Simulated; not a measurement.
# CH₁₁GeNSi₂: one molecule under many settings

Aim: run CH₁₁GeNSi₂ under a spread of inputs, and see what each costs and gives.

Program: an electronic-structure code, Gaussian basis. Level of theory: the settings change from run to run. These are calculated values, not measurements.

**1. The molecule**

The geometry comes from an earlier relaxation with PBE0-D4 in a triple-zeta def2 set; it is a stationary point, not always the lowest conformer.

16 atoms, charge 0, spin multiplicity 1.

Atoms are counted from 1 here; the program's logs count them from 0.

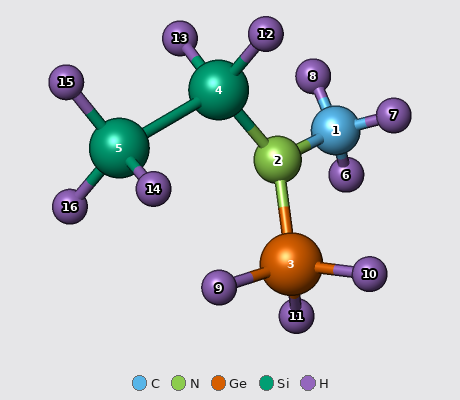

The structure; carbon blue, nitrogen green, germanium orange, silicon teal, hydrogen purple; atoms are numbered from 1 in the order of the file.

**2. CAM-B3LYP/def2-SVPD**

This run has atoms shaken by 0.03 Å, D3(BJ) dispersion.

File in.yaml:

```yaml
crystal:
  periodic: [false, false, false]
  atoms:
    - {symbol: C, position_ang: [0.579343, -0.082719, -2.147520]}
    - {symbol: N, position_ang: [0.250179, -0.142413, -0.794594]}
    - {symbol: Ge, position_ang: [1.198496, -1.445933, 0.146162]}
    - {symbol: Si, position_ang: [-0.642150, 1.134289, -0.034526]}
    - {symbol: Si, position_ang: [-1.326540, 0.670273, 2.188386]}
    - {symbol: H, position_ang: [0.656400, -1.048736, -2.649736]}
    - {symbol: H, position_ang: [1.486177, 0.463262, -2.387724]}
    - {symbol: H, position_ang: [-0.233467, 0.453945, -2.694187]}
    - {symbol: H, position_ang: [0.634411, -1.551767, 1.592106]}
    - {symbol: H, position_ang: [2.652838, -1.062660, 0.245981]}
    - {symbol: H, position_ang: [1.004144, -2.745053, -0.565408]}
    - {symbol: H, position_ang: [0.033968, 2.495286, 0.030170]}
    - {symbol: H, position_ang: [-1.882195, 1.399547, -0.914983]}
    - {symbol: H, position_ang: [-0.128087, 0.647455, 3.108406]}
    - {symbol: H, position_ang: [-2.270478, 1.666182, 2.590544]}
    - {symbol: H, position_ang: [-1.987277, -0.647310, 2.290942]}
basis:
  gaussian: {orbitals: def2-SVPD}
hamiltonian: {xc: {name: CAM-B3LYP}, dispersion: d3bj}
```

Started as:

```console
dft run in.yaml --threads 4 --pin off --events-out ev --progress --plain --max-ram 11315MiB
```

Standard output:

```text
Functional definition: CAM-B3LYP
  name "CAM-B3LYP"
  cite "Yanai, Tew & Handy, Chem. Phys. Lett. 393, 51 (2004) doi:10.1016/j.cplett.2004.06.011"
  cite "Iikura, Tsuneda, Yanai & Hirao, J. Chem. Phys. 115, 3540 (2001) doi:10.1063/1.1383587"
  cite "Becke, Phys. Rev. A 38, 3098 (1988) doi:10.1103/PhysRevA.38.3098"
  cite "Lee, Yang & Parr, Phys. Rev. B 37, 785 (1988) doi:10.1103/PhysRevB.37.785"
  cite "Vosko, Wilk & Nusair, Can. J. Phys. 58, 1200 (1980) doi:10.1139/p80-159"
  parameter alpha = 0.19
  parameter beta = 0.46
  parameter omega = 0.33/bohr
  parameter ac = 0.81
  # Exact exchange under (alpha + beta erf(omega r))/r, Becke's under what is left of 1/r.
  exchange = (1 - alpha - beta)*b88_x + beta*b88_x_sr(omega) + alpha*exact_x + beta*exact_x_lr(omega)
  correlation = (1 - ac)*vwn5_c + ac*lyp_c
1956 factors; their error is unknown
835 factors; integrals over basis functions are off by at most 4.3e-6 eV
mean field evaluation 1: about -74962.7116 eV, gradient 5.0e1 eV
mean field evaluation 2: about -74958.0685 eV, gradient 6.8e1 eV
mean field evaluation 4: about -74967.6950 eV, gradient 2.8e0 eV
mean field evaluation 8: about -74967.7076 eV, gradient 8.1e-2 eV
mean field evaluation 16: about -74967.9173 eV, gradient 3.8e-5 eV
mean field -74967.91732193 eV, -2755.0201465014 hartree, gradient 3.8e-5 eV, S^2 0.000000; 0 other end points of the search recorded, 0 dependent functions left out
reference -74967.91748849 eV, -2755.0201526226 hartree; 42, 42 occupied and 172, 172 virtual orbitals, 1956 factors
Total energy: -74968.29777059 eV, -2755.0341277319 hartree
```

It took 6 s on 4 threads of Arm Neoverse V1, shared host.

**3. BLYP/def2-TZVP**

This run has unrestricted orbitals, atoms shaken by 0.03 Å, density fitting with def2-universal-jkfit.

File in.yaml:

```yaml
crystal:
  periodic: [false, false, false]
  atoms:
    - {symbol: C, position_ang: [0.508421, -0.097012, -2.142795]}
    - {symbol: N, position_ang: [0.244461, -0.149000, -0.711543]}
    - {symbol: Ge, position_ang: [1.177031, -1.462846, 0.165975]}
    - {symbol: Si, position_ang: [-0.721101, 1.120565, -0.036187]}
    - {symbol: Si, position_ang: [-1.284282, 0.599482, 2.182949]}
    - {symbol: H, position_ang: [0.605574, -1.071552, -2.649879]}
    - {symbol: H, position_ang: [1.473824, 0.495970, -2.358886]}
    - {symbol: H, position_ang: [-0.192831, 0.436013, -2.712119]}
    - {symbol: H, position_ang: [0.579395, -1.595719, 1.635914]}
    - {symbol: H, position_ang: [2.685699, -1.064156, 0.306713]}
    - {symbol: H, position_ang: [1.063129, -2.773275, -0.592104]}
    - {symbol: H, position_ang: [0.041959, 2.421040, -0.082065]}
    - {symbol: H, position_ang: [-1.884436, 1.271820, -0.896505]}
    - {symbol: H, position_ang: [-0.145335, 0.665796, 3.109539]}
    - {symbol: H, position_ang: [-2.268737, 1.746932, 2.632488]}
    - {symbol: H, position_ang: [-2.047909, -0.653581, 2.294728]}
basis:
  gaussian: {orbitals: def2-TZVP, fitting: {mean_field: def2-universal-jkfit}}
magnetization: {spin_polarized: true, initial_magnetization: 0}
hamiltonian: {xc: {name: BLYP}}
output: {forces: true}
```

Launched as before.

Standard output:

```text
Functional definition: BLYP
  name "BLYP"
  cite "Becke, Phys. Rev. A 38, 3098 (1988) doi:10.1103/PhysRevA.38.3098"
  cite "Lee, Yang & Parr, Phys. Rev. B 37, 785 (1988) doi:10.1103/PhysRevB.37.785"
  parameter beta = 0.0042
  parameter a = 0.04918
  parameter b = 0.132
  parameter c = 0.2533
  parameter d = 0.349
  exchange = b88_x(beta = beta)
  correlation = lyp_c(a = a, b = b, c = c, d = d)
872 factors; integrals over basis functions are off by at most 7.0e-1 eV
mean field evaluation 1: about -74966.1871 eV, gradient 6.0e1 eV
mean field evaluation 2: about -74870.9718 eV, gradient 1.3e2 eV
mean field evaluation 4: about -74980.1082 eV, gradient 1.3e1 eV
mean field evaluation 8: about -74980.7219 eV, gradient 2.6e-1 eV
mean field evaluation 16: about -74980.7221 eV, gradient 2.2e-5 eV
mean field -74980.72212910 eV, -2755.4907144857 hartree, gradient 2.2e-5 eV, S^2 0.000000; 0 other end points of the search recorded, 0 dependent functions left out
the calculation of the forces begins
reference -74980.72260011 eV, -2755.4907317948 hartree; 42, 42 occupied and 208, 208 virtual orbitals, 872 factors
Total energy: -74980.72260011 eV, -2755.4907317948 hartree
Atom 0 at     0.508421    -0.097012    -2.142795 Å, force     2.740633     0.330046    -0.350208 eV/Å
Atom 1 at     0.244461    -0.149000    -0.711543 Å, force    -0.532776    -0.243629    -0.432093 eV/Å
Atom 2 at     1.177031    -1.462846     0.165975 Å, force     0.411087     0.029398     1.465832 eV/Å
Atom 3 at    -0.721101     1.120565    -0.036187 Å, force     0.763701     0.056287     0.442024 eV/Å
Atom 4 at    -1.284282     0.599482     2.182949 Å, force    -1.152914     1.456796     0.206435 eV/Å
Atom 5 at     0.605574    -1.071552    -2.649879 Å, force     0.049617    -0.113172     0.346456 eV/Å
Atom 6 at     1.473824     0.495970    -2.358886 Å, force    -0.716316    -0.811789     0.163084 eV/Å
Atom 7 at    -0.192831     0.436013    -2.712119 Å, force    -1.665716     0.885108    -0.590965 eV/Å
Atom 8 at     0.579395    -1.595719     1.635914 Å, force     0.212444     0.015870    -0.608915 eV/Å
Atom 9 at     2.685699    -1.064156     0.306713 Å, force    -0.104744    -0.086385    -0.065244 eV/Å
Atom 10 at     1.063129    -2.773275    -0.592104 Å, force    -0.072709    -0.431563    -0.315623 eV/Å
Atom 11 at     0.041959     2.421040    -0.082065 Å, force    -0.187010     0.003421     0.071627 eV/Å
Atom 12 at    -1.884436     1.271820    -0.896505 Å, force    -0.664200     0.173314    -0.324743 eV/Å
Atom 13 at    -0.145335     0.665796     3.109539 Å, force     0.275594    -0.131194     0.202063 eV/Å
Atom 14 at    -2.268737     1.746932     2.632488 Å, force     0.674630    -0.793477    -0.285586 eV/Å
Atom 15 at    -2.047909    -0.653581     2.294728 Å, force    -0.031322    -0.339030     0.075857 eV/Å
Dipole moment:     0.090905    -0.159405    -0.205709 e Å
```

It took 6.5 s on 4 threads of Arm Neoverse V1, shared host.

Largest force 2.783 eV/Å, dipole 1.32 D, ⟨S²⟩ 0.000.

**4. B97M-V/def2-TZVPD**

File in.yaml:

```yaml
crystal:
  periodic: [false, false, false]
  atoms:
    - {symbol: C, position_ang: [0.558752, -0.067852, -2.168433]}
    - {symbol: N, position_ang: [0.238915, -0.178122, -0.750767]}
    - {symbol: Ge, position_ang: [1.182576, -1.453115, 0.180217]}
    - {symbol: Si, position_ang: [-0.673480, 1.100013, -0.041091]}
    - {symbol: Si, position_ang: [-1.305343, 0.651721, 2.169513]}
    - {symbol: H, position_ang: [0.640235, -1.057702, -2.630650]}
    - {symbol: H, position_ang: [1.499046, 0.467478, -2.354042]}
    - {symbol: H, position_ang: [-0.235530, 0.467259, -2.699176]}
    - {symbol: H, position_ang: [0.583988, -1.548746, 1.590185]}
    - {symbol: H, position_ang: [2.679718, -1.086567, 0.262517]}
    - {symbol: H, position_ang: [1.037078, -2.781619, -0.584729]}
    - {symbol: H, position_ang: [0.056017, 2.408212, -0.046131]}
    - {symbol: H, position_ang: [-1.898699, 1.322457, -0.866063]}
    - {symbol: H, position_ang: [-0.140058, 0.649133, 3.094924]}
    - {symbol: H, position_ang: [-2.233374, 1.736387, 2.595453]}
    - {symbol: H, position_ang: [-2.012740, -0.651538, 2.292675]}
basis:
  gaussian: {orbitals: def2-TZVPD}
hamiltonian: {xc: {name: B97M-V}}
output: {forces: true}
```

The command is unchanged.

Standard output:

```text
Functional definition: B97M-V
  name "B97M-V"
  cite "Mardirossian & Head-Gordon, J. Chem. Phys. 142, 074111 (2015) doi:10.1063/1.4907719"
  cite "Becke, J. Chem. Phys. 107, 8554 (1997) doi:10.1063/1.475007"
  cite "Vydrov & Van Voorhis, J. Chem. Phys. 133, 244103 (2010) doi:10.1063/1.3521275"
  # Of w^i u^j: cxij and so on, Table III.
  parameter cx00 = 1.000
  parameter cx01 = 1.308
  parameter cx02 = 1.901
  parameter cx10 = 0.416
  parameter cx11 = 3.070
  parameter css00 = 1.000
  parameter css02 = -1.855
  parameter css10 = -5.668
  parameter css32 = -20.497
  parameter css42 = -20.364
  parameter cos00 = 1.000
  parameter cos01 = 1.573
  parameter cos03 = -6.298
  parameter cos10 = 2.535
  parameter cos32 = -6.427
  parameter b = 6.0
  parameter c = 0.01
  gx(w, u) = cx00 + cx01*u + cx02*u^2 + (cx10 + cx11*u)*w
  gss(w, u) = css00 + css02*u^2 + css10*w + (css32*w^3 + css42*w^4)*u^2
  gos(w, u) = cos00 + cos01*u + cos03*u^3 + cos10*w + cos32*w^3*u^2
  exchange = spin_sum(e_x_unif_s*gx(b97_w, b97_u_x))
  correlation = spin_sum(e_c_pw_mod_same_spin*gss(b97_w, b97_u_same))
      + integral(e_c_pw_mod_opposite_spin*gos(b97_w_opposite, b97_u_opposite)) + vv10(b, c)
1837 factors; their error is unknown
mean field evaluation 1: about -74957.3732 eV, gradient 6.6e1 eV
mean field evaluation 2: about -74915.6916 eV, gradient 1.4e2 eV
mean field evaluation 4: about -74966.6185 eV, gradient 1.1e1 eV
mean field evaluation 8: about -74966.8547 eV, gradient 2.3e-1 eV
mean field evaluation 16: about -74966.8202 eV, gradient 4.8e-4 eV
mean field -74966.82024946 eV, -2754.9798298317 hartree, gradient 6.0e-5 eV, S^2 0.000000; 0 other end points of the search recorded, 0 dependent functions left out
the calculation of the forces begins
reference -74966.82034552 eV, -2754.9798333620 hartree; 42, 42 occupied and 271, 271 virtual orbitals, 1837 factors
Total energy: -74966.82034552 eV, -2754.9798333620 hartree
Atom 0 at     0.558752    -0.067852    -2.168433 Å, force     0.031543     0.013810    -0.179521 eV/Å
Atom 1 at     0.238915    -0.178122    -0.750767 Å, force    -0.105008     0.061859     0.140848 eV/Å
Atom 2 at     1.182576    -1.453115     0.180217 Å, force     0.010304    -0.025177    -0.026858 eV/Å
Atom 3 at    -0.673480     1.100013    -0.041091 Å, force     0.033455    -0.111561     0.004621 eV/Å
Atom 4 at    -1.305343     0.651721     2.169513 Å, force    -0.005314     0.035344    -0.034829 eV/Å
Atom 5 at     0.640235    -1.057702    -2.630650 Å, force    -0.004102     0.148475     0.068311 eV/Å
Atom 6 at     1.499046     0.467478    -2.354042 Å, force    -0.131320    -0.078263     0.009947 eV/Å
Atom 7 at    -0.235530     0.467259    -2.699176 Å, force     0.132230    -0.083716     0.075490 eV/Å
Atom 8 at     0.583988    -1.548746     1.590185 Å, force     0.011817     0.000474    -0.027369 eV/Å
Atom 9 at     2.679718    -1.086567     0.262517 Å, force     0.014607     0.000478    -0.002976 eV/Å
Atom 10 at     1.037078    -2.781619    -0.584729 Å, force     0.002634     0.007652    -0.009257 eV/Å
Atom 11 at     0.056017     2.408212    -0.046131 Å, force    -0.007514     0.014970    -0.010340 eV/Å
Atom 12 at    -1.898699     1.322457    -0.866063 Å, force     0.017372     0.012267    -0.000674 eV/Å
Atom 13 at    -0.140058     0.649133     3.094924 Å, force    -0.029527    -0.001781    -0.010443 eV/Å
Atom 14 at    -2.233374     1.736387     2.595453 Å, force     0.014786    -0.019709    -0.003170 eV/Å
Atom 15 at    -2.012740    -0.651538     2.292675 Å, force     0.014036     0.024879     0.006221 eV/Å
Dipole moment:     0.142073    -0.138259    -0.170125 e Å
```

It took 29 s on 4 threads of Arm Neoverse V1, shared host.

Largest force 0.186 eV/Å, dipole 1.25 D.

**5. B2GP-PLYP/aug-cc-pVDZ**

Set apart from the defaults: coordinates scaled by 1.25, high accuracy.

File in.yaml:

```yaml
crystal:
  periodic: [false, false, false]
  atoms:
    - {symbol: C, position_ang: [0.698440, -0.084815, -2.710542]}
    - {symbol: N, position_ang: [0.298644, -0.222653, -0.938459]}
    - {symbol: Ge, position_ang: [1.478220, -1.816394, 0.225271]}
    - {symbol: Si, position_ang: [-0.841850, 1.375017, -0.051364]}
    - {symbol: Si, position_ang: [-1.631679, 0.814652, 2.711891]}
    - {symbol: H, position_ang: [0.800294, -1.322127, -3.288312]}
    - {symbol: H, position_ang: [1.873807, 0.584347, -2.942552]}
    - {symbol: H, position_ang: [-0.294412, 0.584074, -3.373970]}
    - {symbol: H, position_ang: [0.729984, -1.935932, 1.987732]}
    - {symbol: H, position_ang: [3.349647, -1.358209, 0.328146]}
    - {symbol: H, position_ang: [1.296347, -3.477023, -0.730911]}
    - {symbol: H, position_ang: [0.070021, 3.010265, -0.057664]}
    - {symbol: H, position_ang: [-2.373373, 1.653071, -1.082579]}
    - {symbol: H, position_ang: [-0.175072, 0.811417, 3.868656]}
    - {symbol: H, position_ang: [-2.791718, 2.170484, 3.244317]}
    - {symbol: H, position_ang: [-2.515925, -0.814422, 2.865844]}
basis:
  gaussian: {orbitals: aug-cc-pVDZ}
hamiltonian: {xc: {name: B2GP-PLYP}}
accuracy: high
output: {forces: true}
```

Launched as before.

Standard output:

```text
Functional definition: B2GP-PLYP
  name "B2GP-PLYP"
  cite "Karton, Tarnopolsky, Lamère, Schatz & Martin, J. Phys. Chem. A 112, 12868 (2008) doi:10.1021/jp801805p"
  cite "Becke, Phys. Rev. A 38, 3098 (1988) doi:10.1103/PhysRevA.38.3098"
  cite "Lee, Yang & Parr, Phys. Rev. B 37, 785 (1988) doi:10.1103/PhysRevB.37.785"
  parameter a = 0.65
  parameter c = 0.36
  exchange = (1 - a)*b88_x + a*exact_x
  correlation = (1 - c)*lyp_c + c*(mp2_os + mp2_ss)
4924 factors; integrals over basis functions are off by at most 4.7e-9 eV
mean field evaluation 1: about -74923.4882 eV, gradient 4.6e1 eV
mean field evaluation 2: about -74923.5029 eV, gradient 4.6e1 eV
mean field evaluation 4: about -74929.0760 eV, gradient 7.3e0 eV
mean field evaluation 8: about -74929.2612 eV, gradient 6.2e-1 eV
mean field evaluation 16: about -74929.2646 eV, gradient 1.8e-3 eV
mean field -74929.26458522 eV, -2753.5996846271 hartree, gradient 8.7e-8 eV, S^2 0.000000; 0 other end points of the search recorded, 0 dependent functions left out
21 core orbitals not correlated: weight in the atoms' cores, before any rotation towards them, 1.000 or more for the frozen orbitals, at most 0.000 for the correlated occupied ones
reference -74929.26461848 eV, -2753.5996858493 hartree; 21, 21 occupied and 193, 193 virtual orbitals, 4924 factors
second order -24.62244031 eV of doubles, -0.00000000 eV of singles
the calculation of the forces begins
mean field evaluation 32: about -74929.2646 eV, gradient 8.7e-8 eV
Total energy: -74938.12869699 eV, -2753.9254347262 hartree
Atom 0 at     0.698440    -0.084815    -2.710542 Å, force     0.308817     0.256276    -1.009055 eV/Å
Atom 1 at     0.298644    -0.222653    -0.938459 Å, force     0.004545     0.218828    -0.985438 eV/Å
Atom 2 at     1.478220    -1.816394     0.225271 Å, force    -0.120190     0.552413    -0.393401 eV/Å
Atom 3 at    -0.841850     1.375017    -0.051364 Å, force     0.662624     0.042959    -1.230787 eV/Å
Atom 4 at    -1.631679     0.814652     2.711891 Å, force    -0.360750    -0.149133     1.001144 eV/Å
Atom 5 at     0.800294    -1.322127    -3.288312 Å, force    -0.388194     3.964975     2.207111 eV/Å
Atom 6 at     1.873807     0.584347    -2.942552 Å, force    -3.834715    -2.173463     0.936649 eV/Å
Atom 7 at    -0.294412     0.584074    -3.373970 Å, force     3.141549    -2.178894     2.465202 eV/Å
Atom 8 at     0.729984    -1.935932     1.987732 Å, force     1.104500     0.244745    -2.804473 eV/Å
Atom 9 at     3.349647    -1.358209     0.328146 Å, force    -2.867815    -0.716921    -0.143275 eV/Å
Atom 10 at     1.296347    -3.477023    -0.730911 Å, force     0.227622     2.648420     1.471679 eV/Å
Atom 11 at     0.070021     3.010265    -0.057664 Å, force    -1.450351    -2.639217     0.018442 eV/Å
Atom 12 at    -2.373373     1.653071    -1.082579 Å, force     2.553852    -0.554675     1.643998 eV/Å
Atom 13 at    -0.175072     0.811417     3.868656 Å, force    -2.450603     0.000133    -1.988967 eV/Å
Atom 14 at    -2.791718     2.170484     3.244317 Å, force     1.957160    -2.282054    -0.914156 eV/Å
Atom 15 at    -2.515925    -0.814422     2.865844 Å, force     1.511948     2.765609    -0.274673 eV/Å
Dipole moment:     0.106518    -0.126033    -0.056606 e Å
```

Run time: 1.9 min. Hardware: 4 threads of Arm Neoverse V1, shared host; peak memory 2.3 GiB.

Largest force 4.554 eV/Å, dipole 0.84 D.

**6. r2SCAN/aug-cc-pVDZ**

Options: atoms shaken by 0.08 Å, a grid of angular degree 23, D3(BJ) dispersion, high accuracy.

File in.yaml:

```yaml
crystal:
  periodic: [false, false, false]
  atoms:
    - {symbol: C, position_ang: [0.499295, -0.200120, -2.044285]}
    - {symbol: N, position_ang: [0.200795, -0.055463, -0.761405]}
    - {symbol: Ge, position_ang: [1.295771, -1.418787, 0.261638]}
    - {symbol: Si, position_ang: [-0.665356, 1.095880, -0.038395]}
    - {symbol: Si, position_ang: [-1.156871, 0.784288, 2.190221]}
    - {symbol: H, position_ang: [0.645538, -1.081164, -2.709113]}
    - {symbol: H, position_ang: [1.396106, 0.486808, -2.582991]}
    - {symbol: H, position_ang: [-0.053431, 0.483486, -2.689250]}
    - {symbol: H, position_ang: [0.590522, -1.447186, 1.568209]}
    - {symbol: H, position_ang: [2.788654, -1.134261, 0.261869]}
    - {symbol: H, position_ang: [1.087858, -2.685856, -0.676185]}
    - {symbol: H, position_ang: [0.073920, 2.288632, 0.044796]}
    - {symbol: H, position_ang: [-1.932230, 1.228382, -1.005677]}
    - {symbol: H, position_ang: [-0.145833, 0.622105, 3.081153]}
    - {symbol: H, position_ang: [-2.201356, 1.872997, 2.531553]}
    - {symbol: H, position_ang: [-1.987235, -0.717064, 2.165759]}
basis:
  gaussian: {orbitals: aug-cc-pVDZ, final_grid: {core_spheres: 8, valence_spheres: 7, degree: 23}}
hamiltonian: {xc: {name: r2SCAN}, dispersion: d3bj}
accuracy: high
output: {forces: true}
```

Launched as before.

Standard output:

```text
Warning: the engine holds no damping parameters fitted to this dispersion correction and functional, so the run takes those fitted to r2scan beside the three-body term, which d3bj leaves out (hamiltonian.dispersion, under Limitations)
Functional definition: r2SCAN
  name "r2SCAN"
  cite "Furness, Kaplan, Ning, Perdew & Sun, J. Phys. Chem. Lett. 11, 8208 (2020) doi:10.1021/acs.jpclett.0c02405"
  cite "Furness, Kaplan, Ning, Perdew & Sun, J. Phys. Chem. Lett. 11, 9248 (2020) doi:10.1021/acs.jpclett.0c03077"
  parent r2scan
  parameter k0 = 0.174
  parameter k1 = 0.065
  parameter a1 = 4.9479
  exchange = r2scan_x(k0 = k0, k1 = k1, a1 = a1)
  correlation = r2scan_c
4739 factors; integrals over basis functions are off by at most 4.6e-9 eV
mean field evaluation 1: about -74958.3739 eV, gradient 7.8e1 eV
mean field evaluation 2: about -74852.4565 eV, gradient 1.8e2 eV
mean field evaluation 4: about -74972.0746 eV, gradient 1.7e1 eV
mean field evaluation 8: about -74972.7651 eV, gradient 2.4e-1 eV
mean field evaluation 16: about -74972.7653 eV, gradient 1.9e-5 eV
mean field -74972.76531160 eV, -2755.1983068359 hartree, gradient 7.2e-8 eV, S^2 0.000000; 0 other end points of the search recorded, 0 dependent functions left out
the calculation of the forces begins
reference -74972.76531644 eV, -2755.1983070135 hartree; 42, 42 occupied and 193, 193 virtual orbitals, 4739 factors
Total energy: -74972.89491510 eV, -2755.2030696764 hartree
Atom 0 at     0.499295    -0.200120    -2.044285 Å, force     2.755593     3.111524    -7.643254 eV/Å
Atom 1 at     0.200795    -0.055463    -0.761405 Å, force     3.559965    -5.814334     3.154535 eV/Å
Atom 2 at     1.295771    -1.418787     0.261638 Å, force    -1.229962     0.417427    -2.131233 eV/Å
Atom 3 at    -0.665356     1.095880    -0.038395 Å, force    -3.756556     1.766040     0.487623 eV/Å
Atom 4 at    -1.156871     0.784288     2.190221 Å, force    -4.664353    -1.828358    -1.995257 eV/Å
Atom 5 at     0.645538    -1.081164    -2.709113 Å, force    -0.524129    -0.599030     1.428864 eV/Å
Atom 6 at     1.396106     0.486808    -2.582991 Å, force    -0.067531    -1.359184     2.011768 eV/Å
Atom 7 at    -0.053431     0.483486    -2.689250 Å, force    -1.947544    -0.140366    -0.215183 eV/Å
Atom 8 at     0.590522    -1.447186     1.568209 Å, force    -0.153455    -0.223427     0.866837 eV/Å
Atom 9 at     2.788654    -1.134261     0.261869 Å, force     0.217530     0.302298     0.127050 eV/Å
Atom 10 at     1.087858    -2.685856    -0.676185 Å, force     0.032312     0.551988     0.651899 eV/Å
Atom 11 at     0.073920     2.288632     0.044796 Å, force     0.879797     2.175185    -0.224808 eV/Å
Atom 12 at    -1.932230     1.228382    -1.005677 Å, force     0.823254     0.265881     1.022088 eV/Å
Atom 13 at    -0.145833     0.622105     3.081153 Å, force     2.443260    -0.088540     2.136188 eV/Å
Atom 14 at    -2.201356     1.872997     2.531553 Å, force     0.650886    -0.503110     0.055573 eV/Å
Atom 15 at    -1.987235    -0.717064     2.165759 Å, force     0.980932     1.966006     0.267310 eV/Å
Dipole moment:     0.318603    -0.164620     0.117685 e Å
```

Run time: 22 s. Hardware: 4 threads of Arm Neoverse V1, shared host; peak memory 1.8 GiB.

Largest force 8.700 eV/Å, dipole 1.81 D.

(Continued in part 2 of 2.)
